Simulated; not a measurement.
## Run report: C₂H₆OSi, geometry relaxation (part 1 of 2)

The run: geometry relaxation of C₂H₆OSi, SMILES C#C.[SiH3]O. Method and program: RKS PBE0-D4/def2-TZVP.

Figures and captions count atoms from 1; the log counts them from 0 in places.

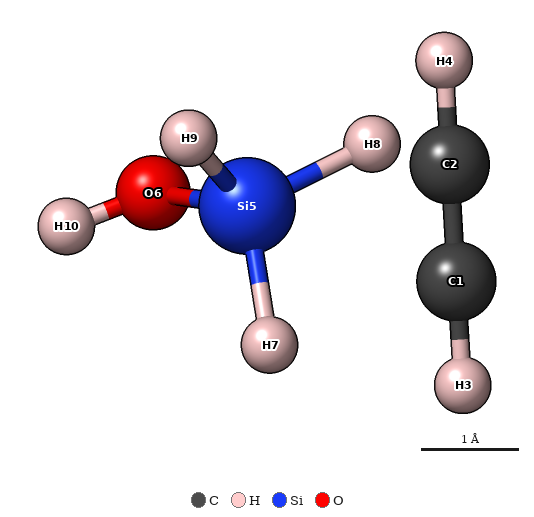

The input geometry (ball-and-stick view, seen at a tilt; atoms are numbered from 1 in the order of the input).

## Key numbers

```tsv
quantity	value
outcome	converged
total energy	−12088.6468 eV
mean-field energy	−12088.5197 eV
dispersion energy	−0.1271 eV
SCF solution under orbital rotations	stable
largest force (length of the vector) at the end	0.002 eV/Å
dipole moment	1.33 D
hardware	4 threads of Arm Neoverse V2, 23 GiB of memory available, shared host
wall time	37 s (CPU time 2.3 min)
peak memory	0.34 GiB
```

## The input
```yaml
crystal:
  periodic: [false, false, false]
  atoms:
    - {symbol: C, position_ang: [0.940008, 0.092911, -2.178474]}
    - {symbol: C, position_ang: [-0.242865, -0.168518, -2.329045]}
    - {symbol: H, position_ang: [1.989265, 0.323791, -2.051866]}
    - {symbol: H, position_ang: [-1.290603, -0.401633, -2.464048]}
    - {symbol: Si, position_ang: [-0.188030, -0.079698, 1.117207]}
    - {symbol: O, position_ang: [-0.470390, -0.208193, 2.774469]}
    - {symbol: H, position_ang: [1.211995, 0.403669, 0.825147]}
    - {symbol: H, position_ang: [-0.373623, -1.464635, 0.581279]}
    - {symbol: H, position_ang: [-1.157245, 0.872304, 0.460605]}
    - {symbol: H, position_ang: [-0.418713, 0.630103, 3.264626]}
basis:
  gaussian: {orbitals: def2-TZVP}
hamiltonian: {xc: pbe0, dispersion: d4}
relax: {f_tol: 0.005, max_steps: 200}
```

Run as:
```bash
dft run in.yaml --threads 4 --pin off --events-out ev --progress --plain --max-ram 9574MiB
```

## Output
```
Functional definition: PBE0
  name "PBE0"
  cite "Adamo & Barone, J. Chem. Phys. 110, 6158 (1999) doi:10.1063/1.478522"
  cite "Perdew, Burke & Ernzerhof, Phys. Rev. Lett. 77, 3865 (1996) doi:10.1103/PhysRevLett.77.3865"
  parent pbe
  parameter a = 0.25
  parameter kappa = 0.804
  parameter beta = 0.06672455060314922
  exchange = (1 - a)*pbe_x(kappa = kappa, mu = beta*pi^2/3) + a*exact_x
  correlation = pbe_c(beta = beta)
1043 factors; their error is unknown
mean field evaluation 1: about -12080.9429 eV, gradient 6.3e1 eV
mean field evaluation 2: about -12072.9940 eV, gradient 9.0e1 eV
mean field evaluation 4: about -12088.3866 eV, gradient 3.0e0 eV
mean field evaluation 8: about -12088.4443 eV, gradient 4.3e-1 eV
mean field evaluation 16: about -12088.4445 eV, gradient 1.9e-5 eV
mean field -12088.44449441 eV, -444.2421413275 hartree, gradient 1.9e-5 eV, S^2 0.000000; 0 other end points of the search recorded, 0 dependent functions left out
the calculation of the forces begins
reference -12088.44452726 eV, -444.2421425347 hartree; 20, 20 occupied and 146, 146 virtual orbitals, 1043 factors
relax step   1: F+E_penalty+E_count = -12088.57225997 eV  Δ(F+E_penalty+E_count) = +0.000e0 eV  max|allowed force component| = 1.677e0 eV/Å  Δτ_max = 0.0000 Å  (27 SCF iters, accepted)
these checks for a lower state are left out or cut short: starts, cluster_reference, orbital_swaps, neighbouring_geometries, increment
1043 factors; their error is unknown
mean field -12088.51124886 eV, -444.2445945085 hartree, gradient 1.0e-5 eV, S^2 0.000000; 0 other end points of the search recorded, 0 dependent functions left out
[... from here on the field's lines of each further geometry are left out, up to the last ...]
relax step   2: F+E_penalty+E_count = -12088.63774596 eV  Δ(F+E_penalty+E_count) = -6.549e-2 eV  max|allowed force component| = 4.579e-1 eV/Å  Δτ_max = 0.0399 Å  (32 SCF iters, accepted)
relax step   3: F+E_penalty+E_count = -12088.64402949 eV  Δ(F+E_penalty+E_count) = -6.284e-3 eV  max|allowed force component| = 1.974e-1 eV/Å  Δτ_max = 0.0314 Å  (33 SCF iters, accepted)
relax step   4: F+E_penalty+E_count = -12088.64514545 eV  Δ(F+E_penalty+E_count) = -1.116e-3 eV  max|allowed force component| = 5.781e-2 eV/Å  Δτ_max = 0.0108 Å  (32 SCF iters, accepted)
relax step   5: F+E_penalty+E_count = -12088.64601201 eV  Δ(F+E_penalty+E_count) = -8.666e-4 eV  max|allowed force component| = 2.083e-2 eV/Å  Δτ_max = 0.0201 Å  (32 SCF iters, accepted)
relax step   6: F+E_penalty+E_count = -12088.64612630 eV  Δ(F+E_penalty+E_count) = -1.143e-4 eV  max|allowed force component| = 2.316e-3 eV/Å  Δτ_max = 0.0136 Å  (32 SCF iters, accepted)
relax step   7: F+E_penalty+E_count = -12088.64619164 eV  Δ(F+E_penalty+E_count) = -6.534e-5 eV  max|allowed force component| = 1.183e-2 eV/Å  Δτ_max = 0.0207 Å  (31 SCF iters, accepted)
relax step   8: F+E_penalty+E_count = -12088.64623224 eV  Δ(F+E_penalty+E_count) = -4.061e-5 eV  max|allowed force component| = 8.967e-3 eV/Å  Δτ_max = 0.0218 Å  (31 SCF iters, accepted)
relax step   9: F+E_penalty+E_count = -12088.64628910 eV  Δ(F+E_penalty+E_count) = -5.685e-5 eV  max|allowed force component| = 4.051e-2 eV/Å  Δτ_max = 0.0368 Å  (30 SCF iters, accepted)
relax step  10: F+E_penalty+E_count = -12088.64635074 eV  Δ(F+E_penalty+E_count) = -6.164e-5 eV  max|allowed force component| = 3.357e-2 eV/Å  Δτ_max = 0.0125 Å  (32 SCF iters, accepted)
relax step  11: F+E_penalty+E_count = -12088.64643192 eV  Δ(F+E_penalty+E_count) = -8.118e-5 eV  max|allowed force component| = 1.940e-2 eV/Å  Δτ_max = 0.0199 Å  (31 SCF iters, accepted)
relax step  12: F+E_penalty+E_count = -12088.64650205 eV  Δ(F+E_penalty+E_count) = -7.013e-5 eV  max|allowed force component| = 1.850e-2 eV/Å  Δτ_max = 0.0297 Å  (30 SCF iters, accepted)
relax step  13: F+E_penalty+E_count = -12088.64654775 eV  Δ(F+E_penalty+E_count) = -4.570e-5 eV  max|allowed force component| = 2.747e-2 eV/Å  Δτ_max = 0.0289 Å  (30 SCF iters, accepted)
relax step  14: F+E_penalty+E_count = -12088.64658102 eV  Δ(F+E_penalty+E_count) = -3.327e-5 eV  max|allowed force component| = 2.597e-2 eV/Å  Δτ_max = 0.0113 Å  (31 SCF iters, accepted)
relax step  15: F+E_penalty+E_count = -12088.64665024 eV  Δ(F+E_penalty+E_count) = -6.922e-5 eV  max|allowed force component| = 1.600e-2 eV/Å  Δτ_max = 0.0308 Å  (31 SCF iters, accepted)
relax step  16: F+E_penalty+E_count = -12088.64669016 eV  Δ(F+E_penalty+E_count) = -3.992e-5 eV  max|allowed force component| = 3.009e-2 eV/Å  Δτ_max = 0.0369 Å  (30 SCF iters, accepted)
relax step  17: F+E_penalty+E_count = -12088.64670738 eV  Δ(F+E_penalty+E_count) = -1.722e-5 eV  max|allowed force component| = 1.840e-2 eV/Å  Δτ_max = 0.0096 Å  (32 SCF iters, accepted)
relax step  18: F+E_penalty+E_count = -12088.64673037 eV  Δ(F+E_penalty+E_count) = -2.299e-5 eV  max|allowed force component| = 7.695e-3 eV/Å  Δτ_max = 0.0139 Å  (31 SCF iters, accepted)
relax step  19: F+E_penalty+E_count = -12088.64674854 eV  Δ(F+E_penalty+E_count) = -1.816e-5 eV  max|allowed force component| = 9.508e-3 eV/Å  Δτ_max = 0.0225 Å  (31 SCF iters, accepted)
relax step  20: F+E_penalty+E_count = -12088.64675695 eV  Δ(F+E_penalty+E_count) = -8.410e-6 eV  max|allowed force component| = 9.793e-3 eV/Å  Δτ_max = 0.0203 Å  (31 SCF iters, accepted)
relax step  21: F+E_penalty+E_count = -12088.64676028 eV  Δ(F+E_penalty+E_count) = -3.338e-6 eV  max|allowed force component| = 5.527e-3 eV/Å  Δτ_max = 0.0057 Å  (32 SCF iters, accepted)
relax step  22: F+E_penalty+E_count = -12088.64676389 eV  Δ(F+E_penalty+E_count) = -3.602e-6 eV  max|allowed force component| = 2.298e-3 eV/Å  Δτ_max = 0.0094 Å  (32 SCF iters, accepted)
the calculation of the forces begins
reference -12088.51966158 eV, -444.2449036703 hartree; 20, 20 occupied and 146, 146 virtual orbitals, 1043 factors
relax step  23: F+E_penalty+E_count = -12088.64676466 eV  Δ(F+E_penalty+E_count) = -7.710e-7 eV  max|allowed force component| = 2.066e-3 eV/Å  Δτ_max = 0.0053 Å  (32 SCF iters, accepted)
1043 factors; their error is unknown
mean field evaluation 192: about -12088.5196 eV, gradient 3.1e-4 eV
```

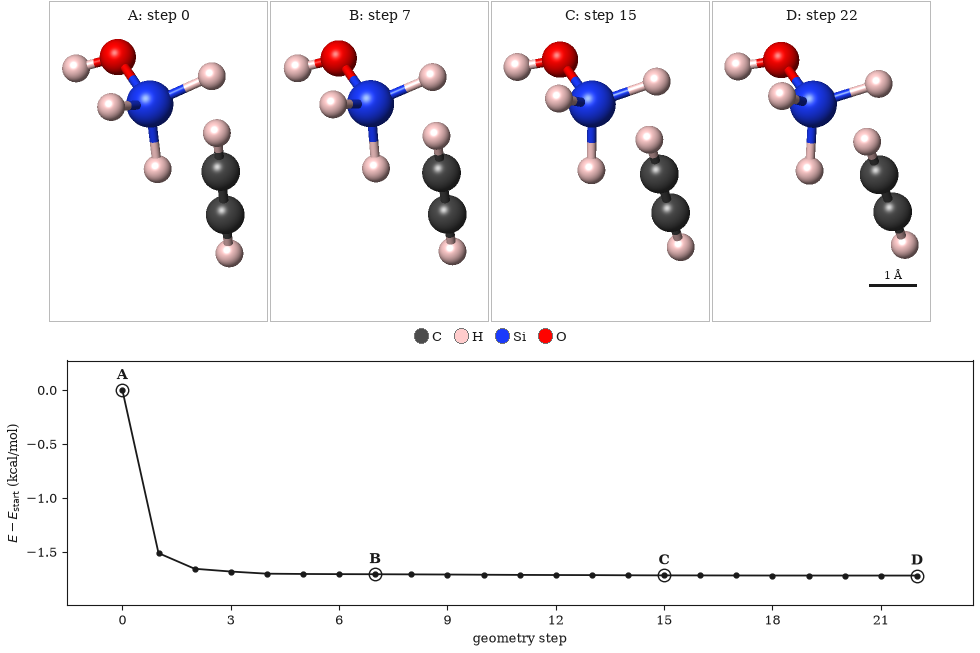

Frames of the relaxation (ball-and-stick view, seen at a tilt) above the curves, on which the letters mark them (the first geometry is step 0 here and step 1 in the log).

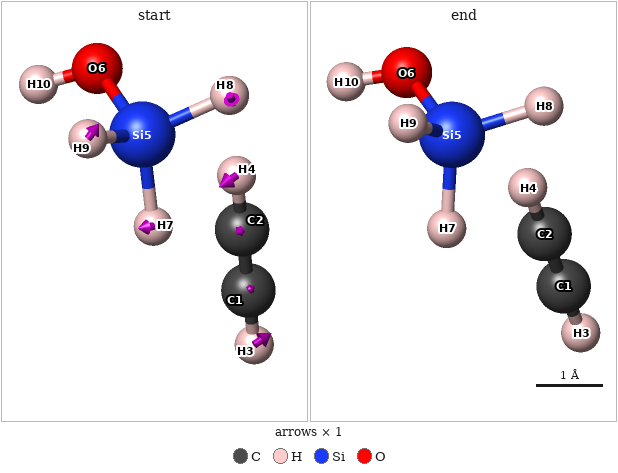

Before (left) and after (right) the relaxation, at one scale (ball-and-stick view, seen at a tilt). The pink arrows give the displacements, at true length. The energy falls by 1.72 kcal/mol in 22 geometry steps. Largest force component: 1.7 eV/Å at the start, 0.0021 eV/Å at the end. The largest move after the best rigid fit is that of H4, 0.35 Å. Largest moves by element: H 0.35 Å, C 0.13 Å, O 0.07 Å, Si 0.03 Å. Among the contacts that change: Si5–O6 1.686 → 1.651 Å, C1–C2 1.221 → 1.198 Å, Si5–H7 1.510 → 1.488 Å, Si5–H8 1.497 → 1.479 Å. Among the angles that change: Si5–O6–H10 114.9° → 117.6°. (Atoms are counted from 1 in the order of the input.)

```
mean field -12088.51962993 eV, -444.2449025070 hartree, gradient 1.0e-5 eV, S^2 0.000000; 1 other end points of the search recorded, 0 dependent functions left out
the calculation of the forces begins
reference -12088.51966158 eV, -444.2449036703 hartree; 20, 20 occupied and 146, 146 virtual orbitals, 1043 factors
Total energy: -12088.64679631 eV, -444.2495757853 hartree
Atom 0 at     0.929796    -0.023086    -2.183145 Å, force    -0.000615    -0.000199    -0.000272 eV/Å
Atom 1 at    -0.254690    -0.039521    -2.358862 Å, force     0.000610     0.000008     0.000217 eV/Å
Atom 2 at     1.983279    -0.008971    -2.028758 Å, force     0.000096     0.000111     0.000099 eV/Å
Atom 3 at    -1.307626    -0.054572    -2.516845 Å, force    -0.000151     0.000080    -0.000082 eV/Å
Atom 4 at    -0.167149    -0.090322     1.130469 Å, force     0.001192    -0.000143    -0.002055 eV/Å
Atom 5 at    -0.407884    -0.185458     2.761506 Å, force    -0.000276    -0.000097     0.002066 eV/Å
Atom 6 at     1.089905     0.643220     0.818748 Å, force    -0.000168     0.000282     0.000099 eV/Å
Atom 7 at    -0.080964    -1.491207     0.664729 Å, force    -0.000516     0.000147     0.000068 eV/Å
Atom 8 at    -1.296523     0.614382     0.464639 Å, force     0.000019    -0.000142     0.000102 eV/Å
Atom 9 at    -0.488344     0.635634     3.247418 Å, force    -0.000190    -0.000046    -0.000243 eV/Å
Dipole moment:     0.002273     0.274797    -0.034494 e Å
```

## Trajectory as extended XYZ (Å, eV, eV/Å), 21 of the 23 frames kept, from step=1 to step=23
```
10
Properties=species:S:1:pos:R:3:forces:R:3 step=1 energy=-12088.57226
C     0.9400    0.0929   -2.1785   -1.6688  -0.3697  -0.2298
C    -0.2429   -0.1685   -2.3290    1.6766   0.3700   0.2096
H     1.9893    0.3238   -2.0519   -0.6182  -0.1365  -0.0697
H    -1.2906   -0.4016   -2.4640    0.6130   0.1375   0.0797
Si   -0.1880   -0.0797    1.1172   -0.0779  -0.1011   0.4120
O    -0.4704   -0.2082    2.7745    0.2073   0.7370  -0.5904
H     1.2120    0.4037    0.8251   -0.3407  -0.1015   0.1394
H    -0.3736   -1.4646    0.5813    0.0306   0.2927   0.1469
H    -1.1572    0.8723    0.4606    0.2193  -0.2190   0.2267
H    -0.4187    0.6301    3.2646   -0.0413  -0.6092  -0.3244
10
Properties=species:S:1:pos:R:3:forces:R:3 step=2 energy=-12088.63775
C     0.9340    0.0947   -2.2059    0.2130   0.0454   0.0221
C    -0.2259   -0.1610   -2.3538   -0.2141  -0.0487  -0.0205
H     1.9705    0.3223   -2.0797   -0.1482  -0.0324  -0.0123
H    -1.2612   -0.3907   -2.4870    0.1475   0.0348   0.0185
Si   -0.1925   -0.0909    1.1292   -0.0696  -0.0207   0.4579
O    -0.4674   -0.1956    2.7750    0.1066   0.2391  -0.4507
H     1.1926    0.3954    0.8576   -0.0773  -0.0410  -0.0007
H    -0.3809   -1.4689    0.6155    0.0132   0.0768   0.0129
H    -1.1565    0.8565    0.4972    0.0494  -0.0668   0.0180
H    -0.4130    0.6383    3.2517   -0.0206  -0.1865  -0.0452
10
Properties=species:S:1:pos:R:3:forces:R:3 step=3 energy=-12088.64403
C     0.9283    0.0919   -2.1815    0.0539   0.0114  -0.0029
C    -0.2310   -0.1629   -2.3350   -0.0506  -0.0112  -0.0059
H     1.9600    0.3178   -2.0505    0.0199   0.0039   0.0071
H    -1.2615   -0.3908   -2.4728   -0.0215  -0.0034  -0.0024
Si   -0.1886   -0.0840    1.1195   -0.0439  -0.0774   0.1687
O    -0.4623   -0.1959    2.7520    0.0464   0.0953  -0.1974
H     1.1924    0.3963    0.8453    0.0081   0.0128  -0.0090
H    -0.3741   -1.4556    0.6006    0.0019  -0.0100  -0.0134
H    -1.1532    0.8539    0.4861    0.0001   0.0129  -0.0084
H    -0.4100    0.6295    3.2363   -0.0144  -0.0343   0.0636
10
Properties=species:S:1:pos:R:3:forces:R:3 step=4 energy=-12088.64515
C     0.9313    0.0925   -2.1918   -0.0281  -0.0070  -0.0100
C    -0.2289   -0.1616   -2.3455    0.0278   0.0057   0.0065
H     1.9632    0.3176   -2.0601    0.0178   0.0036   0.0067
H    -1.2597   -0.3885   -2.4832   -0.0177  -0.0024  -0.0022
Si   -0.1922   -0.0875    1.1288    0.0003  -0.0235   0.0041
O    -0.4612   -0.1918    2.7563    0.0117   0.0514  -0.0367
H     1.1865    0.3967    0.8491    0.0144   0.0010  -0.0088
H    -0.3759   -1.4595    0.6094   -0.0017  -0.0091  -0.0052
H    -1.1545    0.8512    0.4929   -0.0129   0.0034  -0.0121
H    -0.4089    0.6311    3.2440   -0.0117  -0.0231   0.0578
10
Properties=species:S:1:pos:R:3:forces:R:3 step=5 energy=-12088.64601
C     0.9319    0.0926   -2.1876   -0.0009  -0.0022  -0.0020
C    -0.2294   -0.1555   -2.3419   -0.0002  -0.0015   0.0000
H     1.9649    0.3125   -2.0525    0.0006  -0.0003   0.0004
H    -1.2617   -0.3772   -2.4806    0.0001   0.0016  -0.0011
Si   -0.1914   -0.0886    1.1230    0.0025   0.0208   0.0163
O    -0.4560   -0.1809    2.7507   -0.0026  -0.0180  -0.0036
H     1.1868    0.3956    0.8343   -0.0118   0.0007  -0.0027
H    -0.3719   -1.4667    0.6177    0.0005  -0.0043  -0.0028
H    -1.1622    0.8382    0.4797    0.0094  -0.0044  -0.0015
H    -0.4113    0.6302    3.2571    0.0024   0.0076  -0.0030
```
